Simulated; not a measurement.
## Run report: BHF2, single-point calculation

BHF2, computed with RKS B97M-V/def2-TZVPP.

The geometry comes from this level: PBE0-D4/def2-TZVP.

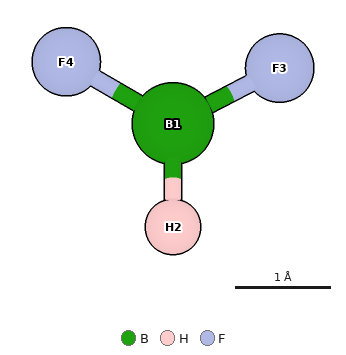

**Figure 1.** The structure (ball-and-stick view, seen at a tilt; atoms are numbered from 1 in the order of the input). Bond lengths as drawn: B–F 1.31 Å and B–H 1.19 Å.

### Summary

```csv
quantity,value
outcome,converged
total energy,−6130.3607 eV
SCF solution under orbital rotations,stable
hardware,"4 threads of Arm Neoverse V2, 23 GiB of memory available, shared host"
wall time,1.4 s (CPU time 5 s)
peak memory,0.4 GiB
```

### Input
```yaml
crystal:
  periodic: [false, false, false]
  atoms:
    - {symbol: B, position_ang: [-0.421011, -1.490100, 0.042070]}
    - {symbol: H, position_ang: [-1.081680, -1.245303, 1.002536]}
    - {symbol: F, position_ang: [-0.926438, -1.398764, -1.166536]}
    - {symbol: F, position_ang: [0.833599, -1.859182, 0.161477]}
basis:
  gaussian: {orbitals: def2-TZVPP}
hamiltonian: {xc: {name: B97M-V}}
```

Launched with:
```bash
dft run in.yaml --threads 4 --pin off --events-out ev --progress --plain --max-ram 9574MiB
```

### What the program printed
```
Functional definition: B97M-V
  name "B97M-V"
  cite "Mardirossian & Head-Gordon, J. Chem. Phys. 142, 074111 (2015) doi:10.1063/1.4907719"
  cite "Becke, J. Chem. Phys. 107, 8554 (1997) doi:10.1063/1.475007"
  cite "Vydrov & Van Voorhis, J. Chem. Phys. 133, 244103 (2010) doi:10.1063/1.3521275"
  # Of w^i u^j: cxij and so on, Table III.
  parameter cx00 = 1.000
  parameter cx01 = 1.308
  parameter cx02 = 1.901
  parameter cx10 = 0.416
  parameter cx11 = 3.070
  parameter css00 = 1.000
  parameter css02 = -1.855
  parameter css10 = -5.668
  parameter css32 = -20.497
  parameter css42 = -20.364
  parameter cos00 = 1.000
  parameter cos01 = 1.573
  parameter cos03 = -6.298
  parameter cos10 = 2.535
  parameter cos32 = -6.427
  parameter b = 6.0
  parameter c = 0.01
  gx(w, u) = cx00 + cx01*u + cx02*u^2 + (cx10 + cx11*u)*w
  gss(w, u) = css00 + css02*u^2 + css10*w + (css32*w^3 + css42*w^4)*u^2
  gos(w, u) = cos00 + cos01*u + cos03*u^3 + cos10*w + cos32*w^3*u^2
  exchange = spin_sum(e_x_unif_s*gx(b97_w, b97_u_x))
  correlation = spin_sum(e_c_pw_mod_same_spin*gss(b97_w, b97_u_same))
      + integral(e_c_pw_mod_opposite_spin*gos(b97_w_opposite, b97_u_opposite)) + vv10(b, c)
540 factors; their error is unknown
mean field evaluation 1: about -6128.4528 eV, gradient 3.8e1 eV
mean field evaluation 2: about -6126.1891 eV, gradient 5.6e1 eV
mean field evaluation 4: about -6130.3645 eV, gradient 6.4e-1 eV
mean field evaluation 8: about -6130.3606 eV, gradient 2.4e-1 eV
mean field evaluation 16: about -6130.3606 eV, gradient 6.9e-5 eV
mean field -6130.36063863 eV, -225.2865981619 hartree, gradient 6.9e-5 eV, S^2 0.000000; 0 other end points of the search recorded, 0 dependent functions left out
reference -6130.36068620 eV, -225.2865999100 hartree; 12, 12 occupied and 95, 95 virtual orbitals, 540 factors
Total energy: -6130.36068620 eV, -225.2865999100 hartree
```
